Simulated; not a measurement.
# V2O5: guest atoms put in, part 2 of 3

This session takes V2O5 and sets out to relax the crystal and test it as a host for Li.

DFT r2SCAN, scalar-relativistic, plane waves, PAW. The steps go on from the part before.

## 4. Relaxing cell and atoms

input.yaml

```yaml
crystal:
  lattice:
    - [5.5193290634, -1.4351638758, 0.1328877584]
    - [5.5193290634, 1.4351638758, 0.1328877584]
    - [-0.5242518073, 0.0, 5.3291938907]
  atoms:
    - { symbol: V, position: [0.1431537185, 0.1431537185, 0.3662573279] }
    - { symbol: V, position: [0.8568462815, 0.8568462815, 0.6337426721] }
    - { symbol: O, position: [0.0, 0.0, 0.5] }
    - { symbol: O, position: [0.6180044504, 0.6180044504, 0.1724453384] }
    - { symbol: O, position: [0.3819955496, 0.3819955496, 0.8275546616] }
    - { symbol: O, position: [0.3089652382, 0.3089652382, 0.371678619] }
    - { symbol: O, position: [0.6910347618, 0.6910347618, 0.628321381] }
basis:
  ecutwfc: 500
kpoints:
  mp_grid: { grid: [8, 8, 4] }
hamiltonian:
  xc: r2scan
scf:
  occupations: { method: gaussian, width: 0.02 }
output:
  forces: true
  stress: true
  eigenvalues: true
relax:
  adjacent_minimum: "off"
  f_tol: 0.02
  max_steps: 70
  cell: { stress_tol: 0.1 }
```

On the command line:

```bash
dft run input.yaml --threads 2 --pin off --max-ram 5120MiB --backend cpu --events-out ev --progress --plain --runs-dir out
```

The program printed:

```text
Warning: RAYON_NUM_THREADS=2 ignored (pool sized by the plan → 2); use --threads N
Engine: dft, aarch64-unknown-linux-gnu
Pseudopotentials: kind: paw
Pseudopotential: V, paw, valence charge 13, recommended cutoff 500 eV (meta_gga), V.paw
Pseudopotential: O, paw, valence charge 6, recommended cutoff 500 eV (meta_gga), O.paw
Functional definition: r2SCAN
  parameter k0 = 0.174
  parameter k1 = 0.065
  parameter a1 = 4.9479
  exchange = r2scan_x(k0 = k0, k1 = k1, a1 = a1)
  correlation = r2scan_c
Crystal: 7 atoms, lattice volume = 84.627 Å³
Basis set: ecut = 500 eV, 2145 PW (Γ), exchange–correlation on 180×180×160 points (64 copies of the dense FFT grid, shifted against one another)
Bands: 35, of which v1, the nominal top of the filled ones, is band 28 counted from 1 (27 counted from 0)
Symmetry: 4 space group operations
Space group: C2/m (ITA 12), of the structure as read, at distance tolerance 4.4e-5 Å
k-points: 78 of 256
Non-local potential: V, projectors of the file, l = 0: 3, l = 1: 2, l = 2: 3, l = 3: 1
Non-local potential: O, projectors of the file, l = 0: 2, l = 1: 2, l = 2: 1
PAW form: soft (Blöchl's): semilocal exchange-correlation on the pseudo side does not see the compensation charge
PAW frozen core: V, regenerated for the run's functional (the file was generated under x = pbe(κ = 0.804, μ = 0.2195149727645171), c = pbe(β = 0.06672455060314922))
PAW frozen core: O, regenerated for the run's functional (the file was generated under x = pbe(κ = 0.804, μ = 0.2195149727645171), c = pbe(β = 0.06672455060314922))
PAW one-centre angular grid: V, 590 points (default); XC on 160 Gauss nodes
PAW one-centre angular grid: O, 302 points (default); XC on 160 Gauss nodes
Initial density: superposition of atomic densities (neutral atoms: chi_scale 0, normalization atom), corrected by the library's trained network
Initial wavefunctions: pseudopotential atomic-orbital guess
Functional: x = r2scan, c = r2scan; τ floored in thin density (d = 2e-4 eV/Å³)
SCF iter   1: F=—  HF=-8680.211808 eV  |F-HF|=—  |Δ(HF+E_count)|=         —  Δρ=4.23e-2  dr2=1.78e0  dr2_τ=5.13e-1  ethr=1.77e-3  ⟨swp⟩=6.2  Hψ=10520  notcnv=0
preconditioner: auto → Resta (q_TF=auto, 2.547 Å⁻¹)  ε∞=7.3  [insulator: Δε(μ)=2.291 eV  Ē_g=10.144 eV  σ=0.020 eV  W_gap=1.00  n_scr=24 (ndim 8)  ℏωp=25.5 eV  f_vac=0.208  D(μ)=0.00/eV (n_scr^D=0)  ε∞_Penn≈7.3]
SCF iter   2: F=—  HF=-8680.365415 eV  |F-HF|=—  |Δ(HF+E_count)|=   1.54e-1  Δρ=4.99e-2  dr2=1.99e0  dr2_τ=2.12e-1  ethr=1.77e-3  ⟨swp⟩=2.7  Hψ=6056  notcnv=0  defer=78
SCF iter   3: F=—  HF=-8680.144801 eV  |F-HF|=—  |Δ(HF+E_count)|=   2.21e-1  Δρ=7.33e-3  dr2=1.83e-2  dr2_τ=2.27e-3  ethr=1.77e-3  ⟨swp⟩=2.0  Hψ=4272  notcnv=0  defer=78
SCF iter   4: F=—  HF=-8680.151163 eV  |F-HF|=—  |Δ(HF+E_count)|=   6.36e-3  Δρ=7.36e-3  dr2=4.73e-2  dr2_τ=2.92e-3  ethr=3.26e-5  ⟨swp⟩=2.0  Hψ=4596  notcnv=0  defer=78
SCF iter   5: F=—  HF=-8680.146593 eV  |F-HF|=—  |Δ(HF+E_count)|=   4.57e-3  Δρ=2.67e-3  dr2=6.37e-3  dr2_τ=3.16e-4  ethr=3.26e-5  ⟨swp⟩=2.0  Hψ=4238  notcnv=0  defer=78
SCF iter   6: F=—  HF=-8680.146272 eV  |F-HF|=—  |Δ(HF+E_count)|=   3.21e-4  Δρ=1.68e-3  dr2=2.89e-3  dr2_τ=1.17e-4  ethr=1.14e-5  ⟨swp⟩=2.2  Hψ=4553  notcnv=0  defer=78
SCF iter   7: F=—  HF=-8680.146059 eV  |F-HF|=—  |Δ(HF+E_count)|=   2.13e-4  Δρ=9.40e-4  dr2=8.96e-4  dr2_τ=2.21e-5  ethr=5.17e-6  ⟨swp⟩=1.0  Hψ=2949  notcnv=0  defer=78
SCF iter   8: F=—  HF=-8680.145952 eV  |F-HF|=—  |Δ(HF+E_count)|=   1.07e-4  Δρ=1.74e-4  dr2=3.25e-5  dr2_τ=1.39e-6  ethr=1.60e-6  ⟨swp⟩=2.0  Hψ=3283  notcnv=0  defer=78
SCF iter   9: F=—  HF=-8680.145928 eV  |F-HF|=—  |Δ(HF+E_count)|=   2.48e-5  Δρ=2.13e-5  dr2=5.50e-7  dr2_τ=3.15e-8  ethr=5.80e-8  ⟨swp⟩=2.1  Hψ=3577  notcnv=0  defer=78
SCF iter  10: F=-8680.145928 eV  HF=-8680.145928 eV  |F-HF|=1.88e-8  |Δ(HF+E_count)|=   4.75e-7  Δρ=6.80e-6  dr2=5.55e-8  dr2_τ=2.96e-9  ethr=1.79e-10  ⟨swp⟩=10.2  Hψ=11550  notcnv=0
SCF 1 converged in 10 iterations: F = -8680.145928 eV  dr2 = 5.55e-8
relax step   1: F+E_penalty+E_count = -8680.14592800 eV  Δ(F+E_penalty+E_count) = +0.000e0 eV  max|allowed force component| = 4.493e-2 eV/Å  Δτ_max = 0.0000 Å  P = +0.135 GPa  Ω = 84.627 Å³  (10 SCF iters, dr2 threshold 1.00e-7 eV, accepted)
Crystal: 7 atoms, lattice volume = 85.459 Å³
Basis set: ecut = 500 eV, 2181 PW (Γ), exchange–correlation on 180×180×160 points (64 copies of the dense FFT grid, shifted against one another)
Initial density: handed on by an earlier stage of this run
Initial wavefunctions: those handed on with the density
iter 1 solved again at ethr=1.66e-6 eV; its pass at ethr=3.10e-3 eV (dr2=9.32e-4 eV) is discarded
SCF iter   1: F=—  HF=-8680.125689 eV  |F-HF|=—  |Δ(HF+E_count)|=         —  Δρ=1.55e-3  dr2=9.88e-4  dr2_τ=3.87e-2  ethr=1.66e-6  ⟨swp⟩=2.0  Hψ=15799  notcnv=0
preconditioner: auto → Resta (q_TF=auto, 2.543 Å⁻¹)  ε∞=7.9  [insulator: Δε(μ)=1.709 eV  Ē_g=9.686 eV  σ=0.020 eV  W_gap=1.00  n_scr=24 (ndim 8)  ℏωp=25.4 eV  f_vac=0.217  D(μ)=0.00/eV (n_scr^D=0)  ε∞_Penn≈7.9]
SCF iter   2: F=—  HF=-8680.146846 eV  |F-HF|=—  |Δ(HF+E_count)|=   2.12e-2  Δρ=8.35e-4  dr2=3.54e-4  dr2_τ=4.88e-5  ethr=1.66e-6  ⟨swp⟩=2.0  Hψ=5460  notcnv=0
SCF iter   3: F=—  HF=-8680.146948 eV  |F-HF|=—  |Δ(HF+E_count)|=   1.02e-4  Δρ=4.07e-4  dr2=1.12e-4  dr2_τ=1.22e-5  ethr=6.31e-7  ⟨swp⟩=2.5  Hψ=4332  notcnv=0
SCF iter   4: F=—  HF=-8680.146952 eV  |F-HF|=—  |Δ(HF+E_count)|=   4.22e-6  Δρ=1.81e-4  dr2=3.82e-5  dr2_τ=2.43e-6  ethr=2.00e-7  ⟨swp⟩=2.0  Hψ=4229  notcnv=0
SCF iter   5: F=—  HF=-8680.146956 eV  |F-HF|=—  |Δ(HF+E_count)|=   3.36e-6  Δρ=1.18e-4  dr2=1.24e-5  dr2_τ=9.79e-7  ethr=6.82e-8  ⟨swp⟩=2.0  Hψ=3528  notcnv=0
SCF iter   6: F=—  HF=-8680.146960 eV  |F-HF|=—  |Δ(HF+E_count)|=   3.96e-6  Δρ=1.46e-4  dr2=2.12e-5  dr2_τ=1.34e-6  ethr=2.21e-8  ⟨swp⟩=2.2  Hψ=4236  notcnv=0
SCF iter   7: F=—  HF=-8680.146958 eV  |F-HF|=—  |Δ(HF+E_count)|=   1.50e-6  Δρ=2.57e-5  dr2=5.35e-7  dr2_τ=6.29e-8  ethr=2.21e-8  ⟨swp⟩=2.1  Hψ=3786  notcnv=0
SCF iter   8: F=-8680.146958 eV  HF=-8680.146958 eV  |F-HF|=4.63e-8  |Δ(HF+E_count)|=   1.15e-7  Δρ=1.43e-5  dr2=1.60e-7  dr2_τ=2.29e-8  ethr=5.94e-10  ⟨swp⟩=4.0  Hψ=8748  notcnv=0
SCF 2 converged in 8 iterations: F = -8680.146958 eV  dr2 = 1.60e-7
relax step   2: F+E_penalty+E_count = -8680.14695823 eV  Δ(F+E_penalty+E_count) = -1.030e-3 eV  max|allowed force component| = 1.246e-2 eV/Å  Δτ_max = 0.0165 Å  P = +0.078 GPa  Ω = 85.459 Å³  energy of the carried Pulay correction = -5.535e-4 eV  (8 SCF iters, dr2 threshold 3.33e-7 eV, accepted)
Crystal: 7 atoms, lattice volume = 86.421 Å³
Basis set: ecut = 500 eV, 2189 PW (Γ), exchange–correlation on 180×180×160 points (64 copies of the dense FFT grid, shifted against one another)
iter 1 solved again at ethr=2.63e-6 eV; its pass at ethr=3.10e-3 eV (dr2=1.47e-3 eV) is discarded
SCF iter   1: F=—  HF=-8680.113326 eV  |F-HF|=—  |Δ(HF+E_count)|=         —  Δρ=1.94e-3  dr2=1.54e-3  dr2_τ=5.77e-2  ethr=2.63e-6  ⟨swp⟩=2.1  Hψ=16302  notcnv=0
preconditioner: auto → Resta (q_TF=auto, 2.538 Å⁻¹)  ε∞=7.8  [insulator: Δε(μ)=1.706 eV  Ē_g=9.685 eV  σ=0.020 eV  W_gap=1.00  n_scr=24 (ndim 8)  ℏωp=25.3 eV  f_vac=0.227  D(μ)=0.00/eV (n_scr^D=0)  ε∞_Penn≈7.8]
SCF iter   2: F=—  HF=-8680.147094 eV  |F-HF|=—  |Δ(HF+E_count)|=   3.38e-2  Δρ=1.05e-3  dr2=5.84e-4  dr2_τ=8.43e-5  ethr=2.63e-6  ⟨swp⟩=2.0  Hψ=5460  notcnv=0
SCF iter   3: F=—  HF=-8680.147222 eV  |F-HF|=—  |Δ(HF+E_count)|=   1.28e-4  Δρ=6.35e-4  dr2=2.75e-4  dr2_τ=2.16e-5  ethr=1.04e-6  ⟨swp⟩=2.3  Hψ=3454  notcnv=0
SCF iter   4: F=—  HF=-8680.147339 eV  |F-HF|=—  |Δ(HF+E_count)|=   1.17e-4  Δρ=7.43e-4  dr2=5.28e-4  dr2_τ=3.56e-5  ethr=4.90e-7  ⟨swp⟩=2.0  Hψ=4285  notcnv=0
SCF iter   5: F=—  HF=-8680.147286 eV  |F-HF|=—  |Δ(HF+E_count)|=   5.28e-5  Δρ=1.49e-4  dr2=2.30e-5  dr2_τ=1.63e-6  ethr=4.90e-7  ⟨swp⟩=2.1  Hψ=3743  notcnv=0
SCF iter   6: F=—  HF=-8680.147270 eV  |F-HF|=—  |Δ(HF+E_count)|=   1.62e-5  Δρ=6.64e-5  dr2=6.18e-6  dr2_τ=4.33e-7  ethr=4.11e-8  ⟨swp⟩=2.0  Hψ=3725  notcnv=0
SCF iter   7: F=—  HF=-8680.147273 eV  |F-HF|=—  |Δ(HF+E_count)|=   3.05e-6  Δρ=2.89e-5  dr2=5.65e-7  dr2_τ=6.07e-8  ethr=1.10e-8  ⟨swp⟩=2.0  Hψ=4227  notcnv=0
SCF iter   8: F=—  HF=-8680.147274 eV  |F-HF|=—  |Δ(HF+E_count)|=   3.52e-7  Δρ=2.46e-5  dr2=4.51e-7  dr2_τ=5.34e-8  ethr=4.06e-10  ⟨swp⟩=4.6  Hψ=9261  notcnv=0
SCF iter   9: F=-8680.147274 eV  HF=-8680.147274 eV  |F-HF|=1.63e-8  |Δ(HF+E_count)|=   3.48e-8  Δρ=1.09e-5  dr2=4.83e-8  dr2_τ=6.93e-9  ethr=4.06e-10  ⟨swp⟩=2.8  Hψ=9485  notcnv=0
SCF 3 converged in 9 iterations: F = -8680.147274 eV  dr2 = 4.83e-8
relax step   3: F+E_penalty+E_count = -8680.14727368 eV  Δ(F+E_penalty+E_count) = -3.155e-4 eV  max|allowed force component| = 1.533e-2 eV/Å  Δτ_max = 0.0199 Å  P = +0.062 GPa  Ω = 86.421 Å³  energy of the carried Pulay correction = -1.186e-3 eV  (9 SCF iters, dr2 threshold 2.27e-7 eV, accepted)
[... 13 lines left out ...]
relax step   4: F+E_penalty+E_count = -8680.14737158 eV  Δ(F+E_penalty+E_count) = -9.790e-5 eV  max|allowed force component| = 5.940e-2 eV/Å  Δτ_max = 0.0131 Å  P = +0.030 GPa  Ω = 86.570 Å³  energy of the carried Pulay correction = -1.283e-3 eV  (8 SCF iters, dr2 threshold 9.14e-8 eV, accepted)
[... 13 lines left out ...]
relax step   5: F+E_penalty+E_count = -8680.14739249 eV  Δ(F+E_penalty+E_count) = -2.091e-5 eV  max|allowed force component| = 1.470e-2 eV/Å  Δτ_max = 0.0090 Å  P = -0.058 GPa  Ω = 86.865 Å³  energy of the carried Pulay correction = -1.476e-3 eV  (8 SCF iters, dr2 threshold 2.20e-7 eV, accepted)
[... 12 lines left out ...]
relax step   6: F+E_penalty+E_count = -8680.14745587 eV  Δ(F+E_penalty+E_count) = -6.337e-5 eV  max|allowed force component| = 1.097e-2 eV/Å  Δτ_max = 0.0058 Å  P = +0.039 GPa  Ω = 86.896 Å³  energy of the carried Pulay correction = -1.496e-3 eV  (7 SCF iters, dr2 threshold 5.45e-8 eV, accepted)
[... 14 lines left out ...]
relax step   7: F+E_penalty+E_count = -8680.14751264 eV  Δ(F+E_penalty+E_count) = -5.677e-5 eV  max|allowed force component| = 1.182e-2 eV/Å  Δτ_max = 0.0050 Å  P = +0.015 GPa  Ω = 86.886 Å³  energy of the carried Pulay correction = -1.489e-3 eV  (9 SCF iters, accepted)
[... 16 lines left out ...]
relax step   8: F+E_penalty+E_count = -8680.14754432 eV  Δ(F+E_penalty+E_count) = -3.168e-5 eV  max|allowed force component| = 4.955e-3 eV/Å  Δτ_max = 0.0118 Å  P = +0.013 GPa  Ω = 86.911 Å³  energy of the carried Pulay correction = -1.505e-3 eV  (11 SCF iters, accepted)
Basis set: ecut = 500 eV, 2219 PW (Γ), exchange–correlation on 180×180×180 points (64 copies of the dense FFT grid, shifted against one another)
Initial wavefunctions: pseudopotential atomic-orbital guess (no wavefunctions were taken with the density)
iter 1 solved again at ethr=5.43e-8 eV; its pass at ethr=3.10e-3 eV (dr2=3.04e-5 eV) is discarded
SCF iter   1: F=—  HF=-8680.148382 eV  |F-HF|=—  |Δ(HF+E_count)|=         —  Δρ=2.35e-4  dr2=1.78e-6  dr2_τ=5.56e-6  ethr=5.43e-8  ⟨swp⟩=4.1  Hψ=18129  notcnv=0
preconditioner: auto → Resta (q_TF=auto, 2.536 Å⁻¹)  ε∞=7.8  [insulator: Δε(μ)=1.702 eV  Ē_g=9.693 eV  σ=0.020 eV  W_gap=1.00  n_scr=24 (ndim 8)  ℏωp=25.2 eV  f_vac=0.227  D(μ)=0.00/eV (n_scr^D=0)  ε∞_Penn≈7.8]
SCF iter   2: F=—  HF=-8680.148971 eV  |F-HF|=—  |Δ(HF+E_count)|=   5.90e-4  Δρ=1.21e-4  dr2=6.91e-7  dr2_τ=7.98e-6  ethr=3.17e-9  ⟨swp⟩=2.6  Hψ=4348  notcnv=0
SCF iter   3: F=—  HF=-8680.148985 eV  |F-HF|=—  |Δ(HF+E_count)|=   1.39e-5  Δρ=5.33e-5  dr2=2.55e-6  dr2_τ=1.83e-7  ethr=1.23e-9  ⟨swp⟩=2.0  Hψ=4291  notcnv=0  recentre
SCF iter   4: F=—  HF=-8680.148985 eV  |F-HF|=—  |Δ(HF+E_count)|=   2.92e-7  Δρ=4.47e-6  dr2=6.62e-9  dr2_τ=2.83e-9  ethr=1.23e-9  ⟨swp⟩=2.3  Hψ=4200  notcnv=0
SCF iter   5: F=—  HF=-8680.148985 eV  |F-HF|=—  |Δ(HF+E_count)|=   1.19e-8  Δρ=1.85e-6  dr2=2.41e-9  dr2_τ=2.94e-10  ethr=1.18e-11  ⟨swp⟩=2.0  Hψ=4907  notcnv=0
SCF iter   6: F=—  HF=-8680.148985 eV  |F-HF|=—  |Δ(HF+E_count)|=  8.26e-10  Δρ=8.90e-7  dr2=8.11e-10  dr2_τ=6.81e-11  ethr=4.30e-12  ⟨swp⟩=2.0  Hψ=3832  notcnv=0
SCF iter   7: F=-8680.148985 eV  HF=-8680.148985 eV  |F-HF|=6.55e-11  |Δ(HF+E_count)|=  7.46e-11  Δρ=4.10e-7  dr2=1.89e-10  dr2_τ=1.54e-11  ethr=1.00e-12  ⟨swp⟩=4.0  Hψ=8768  notcnv=0
SCF 9 converged in 7 iterations: F = -8680.148985 eV  dr2 = 1.89e-10
relax step   9: F+E_penalty+E_count = -8680.14898471 eV  Δ(F+E_penalty+E_count) = -1.440e-3 eV  max|allowed force component| = 4.910e-3 eV/Å  Δτ_max = 0.0000 Å  P = +0.007 GPa  Ω = 86.911 Å³  stress off target by 2.65e-2 GPa  SCF on the basis re-selected at this cell (its energy is not comparable with the rows above)  (7 SCF iters)
basis re-selected at this cell: Δ(F+E_penalty+E_count) = -1.440e-3 eV, ΔP = -0.006 GPa vs the last step (what re-selecting the basis moved, of the pressure what is left beyond the Pulay correction that the steps carried, after the strain that the cell walked since its last selection, with what the two solves' SCF thresholds leave and, on support functions, any second-order correction that the steps lacked; it is no measure of the basis error at this ecutwfc). The dense FFT grid was sized anew with the basis: this SCF ran on 45×45×45 points, the steps before it on 45×45×40, so part of this shift can come from that change (see relax.cell in the input reference). This SCF's stress stands 2.65e-2 GPa from its target on what of the cell is left free (relax.cell.stress_tol is 1.00e-1 GPa) and its largest allowed force component is 4.91e-3 eV/Å (relax.f_tol is 2.00e-2 eV/Å): within both
SCF converged after 7 iterations
Free energy (F): -8680.148985 eV
Harris-Foulkes:  -8680.148985 eV  (|F-HF|=6.55e-11)
Internal energy: -8680.148985 eV  (E = F + TS)
E sigma→0 (E₀):  -8680.148985 eV
Fermi energy:    5.346173 eV
--- Per-component energies (eV) ---
  E_band       = -766.363288
  E_kinetic    = 1549.347909
  E_local      = -6171.581423  (includes V_loc(G=0)·N_el)
  E_nonlocal   = 129.757662
  E_hartree    = 2569.673870
  E_xc         = -619.664596
  E_vxc        = -897.335796  (∫ρ·V_xc dr)
  E_paw        = -3030.971680  (= ΣΔE_a)
  E_vpaw       = -575.476219  (= ΣTr[D̂ρ^β])
  E_aug_tail   = 0.005186  (compensation charges beyond the density's cutoff)
  E_vtau       = 59.570845  (kinetic-family band-sum trace: ∫τ·v_τ [+ j·A + Jᵃ·Aᵃ] dr)
  E_ewald      = -3106.024646
  E_core_change = -0.691266  (= ΣΔE_core)
  E_smearing   = -0.000000  (= −TS)
  E_closure    = -0.000000  (closes the sum)
  Σ components = -8680.148985   (vs F -8680.148985, Δ=0.00e0)
--- Forces (eV/Å), atoms counted from 1 ---
  atom   1  V     -0.00491005    -0.00000000    -0.00123105
  atom   2  V      0.00491005     0.00000000     0.00123105
  atom   3  O      0.00000000     0.00000000    -0.00000000
  atom   4  O     -0.00099875    -0.00000000    -0.00052184
  atom   5  O      0.00099875     0.00000000     0.00052184
  atom   6  O      0.00193425    -0.00000000    -0.00104900
  atom   7  O     -0.00193425     0.00000000     0.00104900
  max |Σ_I F_I| component: 1.08e-18 eV/Å
--- Stress (GPa, compression-positive) ---
       -0.000742      -0.000000       0.018827
       -0.000000       0.007637      -0.000000
        0.018832      -0.000000       0.013442
  P = ⅓ Tr σ = 0.0068 GPa (0.068 kbar)
--- Band table (eV; the first three rows and the last of 78) ---
  k-point 0: bands = ["-62.9249", "-62.9084", "-35.6587", "-35.5858", "-35.5785", "-35.5192", "-35.4963", "-35.4836", "-14.8824", "-13.9943", "-13.4540", "-12.9165", "-12.8396", "-0.9059", "-0.6255", "-0.2927", "-0.2316", "-0.0689", "0.5872", "0.9509", "1.3627", "2.3855", "2.6001", "3.0845", "3.2442", "3.5442", "4.3120", "4.4794", "6.2758", "6.9141", "6.9896", "7.3786", "7.7216", "8.3275", "10.0962"]
  k-point 1: bands = ["-62.9249", "-62.9084", "-35.6587", "-35.5860", "-35.5785", "-35.5192", "-35.4963", "-35.4836", "-14.8547", "-14.0067", "-13.4548", "-12.9211", "-12.8630", "-0.9160", "-0.4778", "-0.3000", "-0.2196", "-0.0729", "0.6092", "0.8762", "1.5671", "2.3986", "2.6057", "2.9183", "3.1026", "3.4680", "4.2287", "4.4874", "6.2759", "6.8900", "7.0121", "7.3780", "7.7808", "8.3134", "10.1486"]
  k-point 2: bands = ["-62.9249", "-62.9084", "-35.6587", "-35.5861", "-35.5784", "-35.5192", "-35.4963", "-35.4836", "-14.8251", "-14.0227", "-13.4531", "-12.9243", "-12.8887", "-0.9250", "-0.3123", "-0.3072", "-0.2219", "-0.0770", "0.7185", "0.7823", "1.7197", "2.4117", "2.6110", "2.7844", "2.8781", "3.4150", "4.1651", "4.4955", "6.2761", "6.8642", "7.0347", "7.3774", "7.8327", "8.2980", "10.1861"]
  k-point 77: bands = ["-62.9242", "-62.9091", "-35.6531", "-35.6092", "-35.5467", "-35.5210", "-35.4982", "-35.4945", "-14.5839", "-14.0854", "-13.3429", "-13.3219", "-12.8595", "-0.7831", "-0.2908", "-0.2719", "-0.1618", "-0.0821", "0.3973", "1.2857", "1.6335", "2.3698", "2.5022", "2.7390", "3.0369", "3.7392", "4.0843", "4.2422", "6.4153", "6.6803", "7.0485", "7.1280", "7.7480", "8.4629", "9.4762"]
--- Relaxed structure (8 steps of the walk, 8 accepted, 1 SCFs on fresh bases) ---
  F+E_penalty+E_count = -8680.14898471 eV   max|allowed force component| = 4.910e-3 eV/Å   (the final SCF, on the basis selected at the relaxed cell)
  cell:  # Å, volume = 86.9106 Å³
    - [5.502495577948804, -1.4365831629451176, 0.21743380244208926]
    - [5.502495577948804, 1.4365831629451176, 0.21743380244208926]
    - [-0.44464460082474644, 0.0, 5.479763653098459]
  atoms:
    - { symbol: V, position: [0.1452038352075449, 0.1452038352075449, 0.36871149965805017] }
    - { symbol: V, position: [0.8547961647924549, 0.8547961647924549, 0.6312885003419499] }
    - { symbol: O, position: [-3.469446951953614e-18, -3.469446951953614e-18, 0.5] }
    - { symbol: O, position: [0.6232734211966187, 0.6232734211966187, 0.18030867345437546] }
    - { symbol: O, position: [0.3767265788033813, 0.3767265788033813, 0.8196913265456248] }
    - { symbol: O, position: [0.31108004517642973, 0.31108004517642973, 0.37596559220482184] }
    - { symbol: O, position: [0.6889199548235703, 0.6889199548235703, 0.6240344077951782] }
```

Wall time 2.6 min (2 threads of Arm Neoverse V1, shared host); peak memory 0.94 GiB.

The steps of the relaxation:

```csv
step,E - E(step 1) (eV/cell),largest force component (eV/Å),pressure (GPa),volume (Å³)
1,0.0000,0.0449,0.13,84.63
2,-0.0010,0.0125,0.08,85.46
3,-0.0013,0.0153,0.06,86.42
4,-0.0014,0.0594,0.03,86.57
5,-0.0015,0.0147,-0.06,86.87
6,-0.0015,0.0110,0.04,86.90
7,-0.0016,0.0118,0.02,86.89
8,-0.0016,0.0050,0.01,86.91
9,-0.0031,0.0049,0.01,86.91
```

Step 1 is the start. Step 9 repeats the geometry before it on a plane-wave basis chosen anew for that cell, so its energy need not be comparable with the rows above.

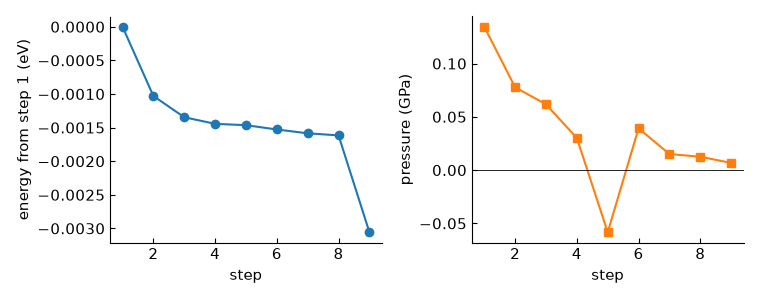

Energy and pressure along the relaxation.

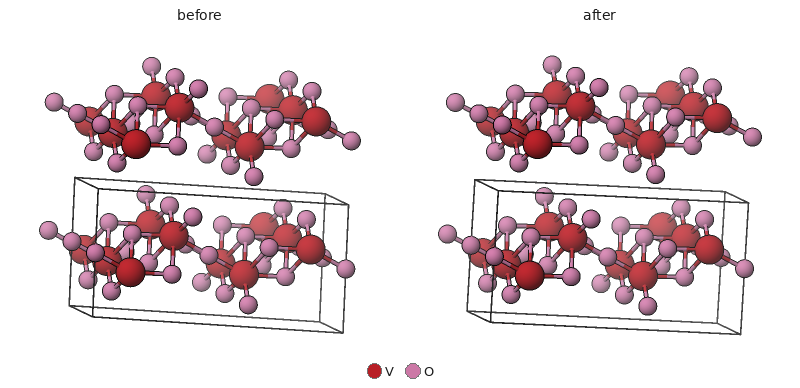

The structure before (left) and after (right) the relaxation, drawn at the same scale.

Lengths and angles in the start's conventional setting:

|  | before | after | change |
| --- | --- | --- | --- |
| a (Å) | 11.042 | 11.014 | -0.3 % |
| b (Å) | 2.870 | 2.873 | +0.1 % |
| c (Å) | 5.355 | 5.498 | +2.7 % |
| β (°) | 94.24 | 92.38 | -2.0 % |
| volume (Å³/atom) | 12.09 | 12.42 | +2.7 % |
| shortest distance (Å) | 1.781 | 1.782 | 0.0 % |
| space group (0.01 Å) | C2/m | C2/m | same |

The run keeps the 4 symmetry operations of the start, so it could not have lowered the symmetry.

(Part 2 of 3 ends here.)
